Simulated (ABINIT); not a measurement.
**Dielectric calculation, with input and output: PbF2 (part 1 of 3)**

- system: PbF2 (3 atoms in the cell)
- method: Kohn-Sham DFT of a periodic cell, PBE, PseudoDojo NC SR PBE v0.4.1 standard, no spin polarisation (ABINIT 10.8.3)

The structure derives from an entry of the Crystallography Open Database.

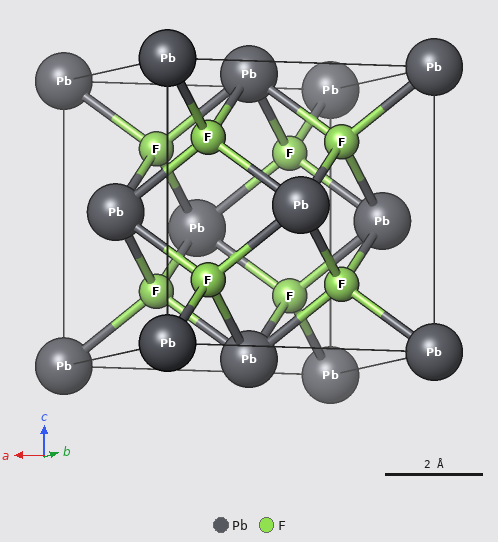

The structure (ball-and-stick view of the cell 4 times as large as that of the calculation, set on its symmetry axes, seen at an oblique angle). An atom can appear more than once, as a periodic image. Near neighbours in the periodic cell (some may lie outside the picture): Pb has 8 F at 2.57 Å; F has 4 Pb at 2.57 Å.

### Input file
```
ndtset 3

pp_dirpath "./"
pseudos "Pb.upf, F.upf"

acell 7.9203111546 7.9203111546 7.9203111546
rprim
     0.0000000000     0.7071067812     0.7071067812
     0.7071067812     0.0000000000     0.7071067812
     0.7071067812     0.7071067812     0.0000000000
ntypat 2
znucl 82 9
natom 3
typat 1 2 2
xred
            0.0            0.0            0.0
            3/4            3/4            3/4
            1/4            1/4            1/4

ecut 35.0

ngkpt 4 4 4
nshiftk 4
shiftk
     0.5000000000     0.5000000000     0.5000000000
     0.5000000000     0.0000000000     0.0000000000
     0.0000000000     0.5000000000     0.0000000000
     0.0000000000     0.0000000000     0.5000000000

ixc 11

nband 14
occopt 1

nstep 80
diemac 6.0

prteig 0
prtebands 0
prtwf 0
prtden 0
prtpot 0

kptopt1 1
tolvrs1 1.0e-15
prtwf1 1

iscf2 -3
rfelfd2 2
rfdir2 1 1 1
getwfk2 1
kptopt2 2
nqpt2 1
qpt2 0.0 0.0 0.0
tolwfr2 1.0e-18
prtwf2 1

rfelfd3 3
rfdir3 1 1 1
getwfk3 1
getddk3 2
kptopt3 2
nqpt3 1
qpt3 0.0 0.0 0.0
tolvrs3 1.0e-10
```

### File mrgddb.in
```
merged_DDB
PbF2
2
runo_DS1_DDB
runo_DS3_DDB
```

### File anaddb.abi
```
ddb_filepath "merged_DDB"
output_file "anaddb.abo"
outdata_prefix "ana"
asr 2
chneut 1
dipdip 1
dieflag 2
enunit 0
```

Machine: 4 threads of AMD EPYC (Zen 5), 16 GiB of memory available, shared host.

Command:
```bash
mpirun --bind-to none -np 4 abinit run.abi > log 2>&1
mrgddb < mrgddb.in > mrgddb.log 2>&1
anaddb anaddb.abi > anaddb.log 2>&1
```

### Output
```
.Version 10.8.3 of ABINIT
 DATASET    1 : space group Fm -3 m (#225); Bravais cF (face-center cubic)
================================================================================
 Values of the parameters that define the memory need for DATASET  1.
     intxc =       0    ionmov =       0      iscf =       7    lmnmax =       6
     lnmax =       6     mgfft =      45  mpssoang =       3    mqgrid =    3001
     natom =       3  nloc_mem =       1    nspden =       1   nspinor =       1
    nsppol =       1      nsym =      48    n1xccc =    2501    ntypat =       2
    occopt =       1   xclevel =       2
       mpw =        3494          nfft =       91125          nkpt =          10
================================================================================
================================================================================

 DATASET    2 : space group Fm -3 m (#225); Bravais cF (face-center cubic)
================================================================================
 Values of the parameters that define the memory need for DATASET  2 (RF).
     intxc =       0      iscf =      -3    lmnmax =       6     lnmax =       6
     mgfft =      45  mpssoang =       3    mqgrid =    3001     natom =       3
  nloc_mem =       1    nspden =       1   nspinor =       1    nsppol =       1
      nsym =      48    n1xccc =    2501    ntypat =       2    occopt =       1
   xclevel =       2
      nfft =       91125          nkpt =         128
================================================================================
================================================================================

 DATASET    3 : space group Fm -3 m (#225); Bravais cF (face-center cubic)
================================================================================
 Values of the parameters that define the memory need for DATASET  3 (RF).
     intxc =       0      iscf =       7    lmnmax =       6     lnmax =       6
     mgfft =      45  mpssoang =       3    mqgrid =    3001     natom =       3
  nloc_mem =       1    nspden =       1   nspinor =       1    nsppol =       1
      nsym =      48    n1xccc =    2501    ntypat =       2    occopt =       1
   xclevel =       2
      nfft =       91125          nkpt =         128
================================================================================
================================================================================

--------------------------------------------------------------------------------
------------- Echo of variables that govern the present computation ------------
--------------------------------------------------------------------------------
 -outvars: echo values of preprocessed input variables --------
            acell      7.9203111546E+00  7.9203111546E+00  7.9203111546E+00 Bohr
              amu      2.07200000E+02  1.89984032E+01
           diemac      6.00000000E+00
             ecut      3.50000000E+01 Hartree
           getddk1          0
           getddk2          0
           getddk3          2
           getwfk1          0
           getwfk2          1
           getwfk3          1
             iscf1          7
             iscf2         -3
             iscf3          7
              ixc          11
           jdtset        1    2    3
                       outvar_i_n : Printing only first  50 k-points.
           kptopt1          1
           kptopt2          2
           kptopt3          2
         kptrlatt        4   -4    4     -4    4    4     -4   -4    4
          kptrlen      4.48040458E+01
            natom           3
            nband1         14
            nband2         14
            nband3         14
           ndtset           3
            ngfft          45      45      45
             nkpt1         10
             nkpt2        128
             nkpt3        128
             nqpt1          0
             nqpt2          1
             nqpt3          1
            nstep          80
             nsym          48
           ntypat           2
        optdriver1          0
        optdriver2          1
        optdriver3          1
           prtden           0
        prtebands           0
           prteig           0
            prtwf1          1
            prtwf2          1
            prtwf3          0
           rfelfd1          0
           rfelfd2          2
           rfelfd3          3
            rprim      0.0000000000E+00  7.0710678120E-01  7.0710678120E-01
                       7.0710678120E-01  0.0000000000E+00  7.0710678120E-01
                       7.0710678120E-01  7.0710678120E-01  0.0000000000E+00
           shiftk      5.00000000E-01  5.00000000E-01  5.00000000E-01
          spgroup         225
           tolvrs1     1.00000000E-15
           tolvrs2     0.00000000E+00
           tolvrs3     1.00000000E-10
           tolwfr1     0.00000000E+00
           tolwfr2     1.00000000E-18
           tolwfr3     0.00000000E+00
            typat      1  2  2
                       outvars : Printing only first  50 k-points.
           xangst      0.0000000000E+00  0.0000000000E+00  0.0000000000E+00
                       4.4454899971E+00  4.4454899971E+00  4.4454899971E+00
                       1.4818299990E+00  1.4818299990E+00  1.4818299990E+00
            xcart      0.0000000000E+00  0.0000000000E+00  0.0000000000E+00
                       8.4007585899E+00  8.4007585899E+00  8.4007585899E+00
                       2.8002528633E+00  2.8002528633E+00  2.8002528633E+00
             xred      0.0000000000E+00  0.0000000000E+00  0.0000000000E+00
                       7.5000000000E-01  7.5000000000E-01  7.5000000000E-01
                       2.5000000000E-01  2.5000000000E-01  2.5000000000E-01
            znucl       82.00000    9.00000

================================================================================

 chkinp: Checking input parameters for consistency, jdtset=   1.

 chkinp: Checking input parameters for consistency, jdtset=   2.

 chkinp: Checking input parameters for consistency, jdtset=   3.

================================================================================
== DATASET  1 ==================================================================

--- !DatasetInfo
iteration_state: {dtset: 1, }
dimensions: {natom: 3, nkpt: 10, mband: 14, nsppol: 1, nspinor: 1, nspden: 1, mpw: 3494, }
cutoff_energies: {ecut:  35.0, pawecutdg:  -1.0, }
electrons: {nelect:   2.80000000E+01, charge:   0.00000000E+00, occopt:   1.00000000E+00, tsmear:   1.00000000E-02, }
meta: {optdriver: 0, ionmov: 0, optcell: 0, iscf: 7, paral_kgb: 0, }
...

 Exchange-correlation functional for the present dataset will be:
  GGA: Perdew-Burke-Ernzerhof functional - ixc=11
  J.P.Perdew, K.Burke, M.Ernzerhof, PRL 77, 3865 (1996)

 Real(R)+Recip(G) space primitive vectors, cartesian coordinates (Bohr,Bohr^-1):
 R(1)=  0.0000000  5.6005057  5.6005057  G(1)= -0.0892777  0.0892777  0.0892777
 R(2)=  5.6005057  0.0000000  5.6005057  G(2)=  0.0892777 -0.0892777  0.0892777
 R(3)=  5.6005057  5.6005057  0.0000000  G(3)=  0.0892777  0.0892777 -0.0892777
 Unit cell volume ucvol=  3.5132717E+02 bohr^3
 Angles (23,13,12)=  6.00000000E+01  6.00000000E+01  6.00000000E+01 degrees

 getcut: wavevector=  0.0000  0.0000  0.0000  ngfft=  45  45  45
         ecut(hartree)=     35.000   => boxcut(ratio)=   2.08599

--- Pseudopotential description ------------------------------------------------
- pspini: atom type   1  psp file is ./Pb.upf
  82.00000  14.00000  171031                  znucl, zion, pspdat
12 -101130 2 -1 1678                          pspcod,pspxc,lmax,lloc,mmax
     nproj     2     2     2

- pspini: atom type   2  psp file is ./F.upf
   9.00000   7.00000  171031                  znucl, zion, pspdat
12 -101130 2 -1 832                           pspcod,pspxc,lmax,lloc,mmax
     nproj     2     2     1

   1.51954629E+03                                ecore*ucvol(ha*bohr**3)
--------------------------------------------------------------------------------

================================================================================

--- !BeginCycle
iteration_state: {dtset: 1, }
solver: {iscf: 7, nstep: 80, nline: 4, wfoptalg: 0, }
tolerances: {tolvrs: 1.00E-15, }
...

     iter   Etot(hartree)      deltaE(h)  residm     vres2
 ETOT  1  -118.78587522007    -1.188E+02 2.408E-01 1.376E+01
 ETOT  2  -119.58340110538    -7.975E-01 4.316E-03 9.650E+02
 ETOT  3  -119.65392999786    -7.053E-02 3.034E-04 6.394E+02
 ETOT  4  -119.66779474666    -1.386E-02 1.692E-05 5.671E+02
 ETOT  5  -119.76028584614    -9.249E-02 1.114E-03 1.053E+02
 ETOT  6  -119.78135127222    -2.107E-02 3.381E-04 3.400E+00
 ETOT  7  -119.78149754116    -1.463E-04 2.013E-06 2.677E+00
 ETOT  8  -119.78207137785    -5.738E-04 1.283E-05 2.735E-02
 ETOT  9  -119.78207814826    -6.770E-06 1.150E-07 9.184E-06
 ETOT 10  -119.78207818443    -3.617E-08 3.730E-09 1.664E-05
 ETOT 11  -119.78207818736    -2.933E-09 1.468E-10 1.054E-05
 ETOT 12  -119.78207818946    -2.102E-09 4.654E-11 2.150E-08
 ETOT 13  -119.78207818944     2.083E-11 1.892E-12 1.592E-07
 ETOT 14  -119.78207818948    -3.386E-11 4.657E-13 8.198E-09
 ETOT 15  -119.78207818948    -6.395E-12 5.605E-14 9.225E-10
 ETOT 16  -119.78207818948     8.114E-12 4.028E-15 3.358E-12
 ETOT 17  -119.78207818948    -4.107E-12 8.796E-17 2.558E-12
 ETOT 18  -119.78207818948    -9.805E-13 1.538E-17 1.834E-14
 ETOT 19  -119.78207818947     8.626E-12 2.445E-19 1.166E-15
 ETOT 20  -119.78207818947    -2.458E-12 4.846E-21 1.064E-16

 At SCF step   20       vres2   =  1.06E-16 < tolvrs=  1.00E-15 =>converged.

 Cartesian components of stress tensor (hartree/bohr^3)
  sigma(1 1)= -4.12093048E-05  sigma(3 2)=  0.00000000E+00
  sigma(2 2)= -4.12093048E-05  sigma(3 1)=  0.00000000E+00
  sigma(3 3)= -4.12093048E-05  sigma(2 1)=  0.00000000E+00

--- !ResultsGS
iteration_state: {dtset: 1, }
comment   : Summary of ground state results
lattice_vectors:
- [  0.0000000,   5.6005057,   5.6005057, ]
- [  5.6005057,   0.0000000,   5.6005057, ]
- [  5.6005057,   5.6005057,   0.0000000, ]
lattice_lengths: [   7.92031,    7.92031,    7.92031, ]
lattice_angles: [ 60.000,  60.000,  60.000, ] # degrees, (23, 13, 12)
lattice_volume:   3.5132717E+02
convergence: {deltae: -2.458E-12, res2:  1.064E-16, residm:  4.846E-21, diffor: null, }
etotal    :  -1.19782078E+02
entropy   :   0.00000000E+00
fermie    :   3.80837632E-02
cartesian_stress_tensor: # hartree/bohr^3
- [ -4.12093048E-05,   0.00000000E+00,   0.00000000E+00, ]
- [  0.00000000E+00,  -4.12093048E-05,   0.00000000E+00, ]
- [  0.00000000E+00,   0.00000000E+00,  -4.12093048E-05, ]
pressure_GPa:   1.2124E+00
xred      :
- [  0.0000E+00,   0.0000E+00,   0.0000E+00, Pb]
- [  7.5000E-01,   7.5000E-01,   7.5000E-01,  F]
- [  2.5000E-01,   2.5000E-01,   2.5000E-01,  F]
cartesian_forces: # hartree/bohr
- [ -6.00982606E-30,   2.00327535E-30,   6.00982606E-30, ]
- [ -1.20196521E-29,   2.00327535E-30,   1.20196521E-29, ]
- [  1.80294782E-29,  -4.00655071E-30,  -1.80294782E-29, ]
force_length_stats: {min:   8.73207483E-30, max:   2.58103974E-29, mean:   1.72194881E-29, }
...

 Integrated electronic density in atomic spheres:
 ------------------------------------------------
 Atom  Sphere_radius  Integrated_density
    1        2.00000         10.05407881
    2        2.00000          7.00152654
    3        2.00000          7.00152654
================================================================================

 ----iterations are completed or convergence reached----

 Mean square residual over all n,k,spin=   40.343E-23; max=  48.461E-22
 reduced coordinates (array xred) for    3 atoms
       0.000000000000      0.000000000000      0.000000000000
       0.750000000000      0.750000000000      0.750000000000
       0.250000000000      0.250000000000      0.250000000000
 rms dE/dt=  6.7316E-29; max dE/dt=  1.6829E-28; dE/dt below (all hartree)
    1       0.000000000000      0.000000000000      0.000000000000
    2      -0.000000000000      0.000000000000      0.000000000000
    3       0.000000000000      0.000000000000     -0.000000000000

 cartesian coordinates (angstrom) at end:
    1      0.00000000000000     0.00000000000000     0.00000000000000
    2      4.44548999708196     4.44548999708196     4.44548999708196
    3      1.48182999902732     1.48182999902732     1.48182999902732

 cartesian forces (hartree/bohr) at end:
    1     -0.00000000000000     0.00000000000000     0.00000000000000
    2     -0.00000000000000     0.00000000000000     0.00000000000000
    3      0.00000000000000    -0.00000000000000    -0.00000000000000
 frms,max,avg= 1.0725789E-29 1.8029478E-29   0.000E+00  0.000E+00  0.000E+00 h/b

 cartesian forces (eV/Angstrom) at end:
    1     -0.00000000000000     0.00000000000000     0.00000000000000
    2     -0.00000000000000     0.00000000000000     0.00000000000000
    3      0.00000000000000    -0.00000000000000    -0.00000000000000
 frms,max,avg= 5.5154224E-28 9.2711304E-28   0.000E+00  0.000E+00  0.000E+00 e/A
 length scales=  7.920311154600  7.920311154600  7.920311154600 bohr
              =  4.191248163432  4.191248163432  4.191248163432 angstroms
 Fermi (or HOMO) energy (hartree) =   0.03808   Average Vxc (hartree)=  -0.35308
 Eigenvalues (hartree) for nkpt=  10  k points:
 kpt#   1, nband= 14, wtk=  0.09375, kpt= -0.1250 -0.2500  0.0000 (reduced coord)
  -0.73011   -0.71426   -0.48807   -0.48807   -0.48713   -0.48657   -0.48556   -0.15872
  -0.06571   -0.06469   -0.04319   -0.03447   -0.02851    0.00141
 prteigrs : prtvol=0 or 1, do not print more k-points.

--- !EnergyTerms
iteration_state     : {dtset: 1, }
comment             : Components of total free energy in Hartree
kinetic             :  6.69699289293904E+01
hartree             :  2.92760848237989E+01
xc                  : -3.10889793912796E+01
Ewald energy        : -7.89706438627057E+01
psp_core            :  4.32516022797232E+00
local_psp           : -9.06497826016084E+01
non_local_psp       : -1.96438463150420E+01
total_energy        : -1.19782078189474E+02
total_energy_eV     : -3.25943639496007E+03
band_energy         : -8.55058620166363E+00
...

 Cartesian components of stress tensor (hartree/bohr^3)
  sigma(1 1)= -4.12093048E-05  sigma(3 2)=  0.00000000E+00
  sigma(2 2)= -4.12093048E-05  sigma(3 1)=  0.00000000E+00
  sigma(3 3)= -4.12093048E-05  sigma(2 1)=  0.00000000E+00

-Cartesian components of stress tensor (GPa)         [Pressure=  1.2124E+00 GPa]
- sigma(1 1)= -1.21241961E+00  sigma(3 2)=  0.00000000E+00
- sigma(2 2)= -1.21241961E+00  sigma(3 1)=  0.00000000E+00
- sigma(3 3)= -1.21241961E+00  sigma(2 1)=  0.00000000E+00

================================================================================
== DATASET  2 ==================================================================

--- !DatasetInfo
iteration_state: {dtset: 2, }
dimensions: {natom: 3, nkpt: 128, mband: 14, nsppol: 1, nspinor: 1, nspden: 1, mpw: 3494, }
cutoff_energies: {ecut:  35.0, pawecutdg:  -1.0, }
electrons: {nelect:   2.80000000E+01, charge:   0.00000000E+00, occopt:   1.00000000E+00, tsmear:   1.00000000E-02, }
meta: {optdriver: 1, rfelfd: 2, }
...

 mkfilename : getwfk/=0, take file _WFK from output of DATASET   1.

 Exchange-correlation functional for the present dataset will be:
  GGA: Perdew-Burke-Ernzerhof functional - ixc=11
  J.P.Perdew, K.Burke, M.Ernzerhof, PRL 77, 3865 (1996)

 Real(R)+Recip(G) space primitive vectors, cartesian coordinates (Bohr,Bohr^-1):
 R(1)=  0.0000000  5.6005057  5.6005057  G(1)= -0.0892777  0.0892777  0.0892777
 R(2)=  5.6005057  0.0000000  5.6005057  G(2)=  0.0892777 -0.0892777  0.0892777
 R(3)=  5.6005057  5.6005057  0.0000000  G(3)=  0.0892777  0.0892777 -0.0892777
 Unit cell volume ucvol=  3.5132717E+02 bohr^3
 Angles (23,13,12)=  6.00000000E+01  6.00000000E+01  6.00000000E+01 degrees
 setup1 : take into account q-point for computing boxcut.

 getcut: wavevector=  0.0000  0.0000  0.0000  ngfft=  45  45  45
         ecut(hartree)=     35.000   => boxcut(ratio)=   2.08599
--------------------------------------------------------------------------------

 ==>  initialize data related to q vector <==
```
